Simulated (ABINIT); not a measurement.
AlAs (F-43m): how ε∞ follows the gap

The empty bands of AlAs (F-43m) are shifted up rigidly by Δ, and ε∞ is computed for each shift.

The structure is cubic, space group F-43m (No. 216). Conventional cell: a = 5.661 Å, b = 5.661 Å, c = 5.661 Å, α = 90.00°, β = 90.00°, γ = 90.00°. As on site c is surrounded by 4 Al at 2.45 Å. Al on site a has 4 As at 2.45 Å as nearest neighbours.

Method: ABINIT 10.8.3, LDA, independent particles, k-mesh 10×10×10, Lorentzian half width 0.04 eV.

Launch of the response step: `optic optic.abi`. The series took 57 s in all, its band step included, on 4 threads of Intel(R) Xeon(R) Processor @ 2.70GHz, on a shared host.

| Δ (eV) | ε∞ |
| --- | --- |
| 0.00 | 10.441 |
| 0.40 | 9.616 |
| 0.80 | ? |
| 1.20 | 8.356 |
| 1.60 | 7.861 |
| 2.00 | 7.431 |

With one effective transition at E₀ and fixed dipole strength, ε∞ − 1 = A/(E₀ + Δ), so 1/(ε∞ − 1) is linear in Δ.

Working, on the rows shown:

| x = Δ (eV) | y = 1/(ε∞ − 1) |
| --- | --- |
| 0 | 0.105921 |
| 0.4 | 0.116063 |
| 1.2 | 0.135943 |
| 1.6 | 0.145751 |
| 2 | 0.155497 |

Means: x̄ = 1.04, ȳ = 0.13184. Σ(x − x̄)(y − ȳ) = 0.06821, Σ(x − x̄)² = 2.752. Slope = 0.06821 / 2.752 = 0.02479; intercept = ȳ − slope · x̄ = 0.10606. Turned back into ε∞, the line misses the rows shown by at most 0.012.

Problem. Fill in the last column of the withheld row.

Solution. At x = 0.8 the line gives y = 0.12589, that is 8.944. The run gave 8.933, so the interpolation is off by 0.011, 0.4 % of the range in the table.

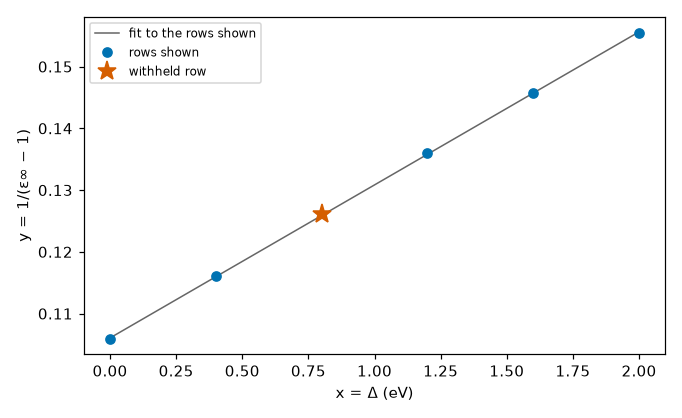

Refitted with all rows, the slope is 0.02477 and the intercept 0.1061. These give E₀ = intercept/slope = 4.3 eV, far above the least direct gap of 1.84 eV: most of the screening comes from transitions well over the edge. Over the first step ε∞ falls by 20 % per eV. Excitons are left out and so are local fields; LDA gaps are as a rule too small. The values come from a sum over the points of one k-mesh and carry its error, which grows as the direct gap shrinks. Spin-orbit coupling is left out.
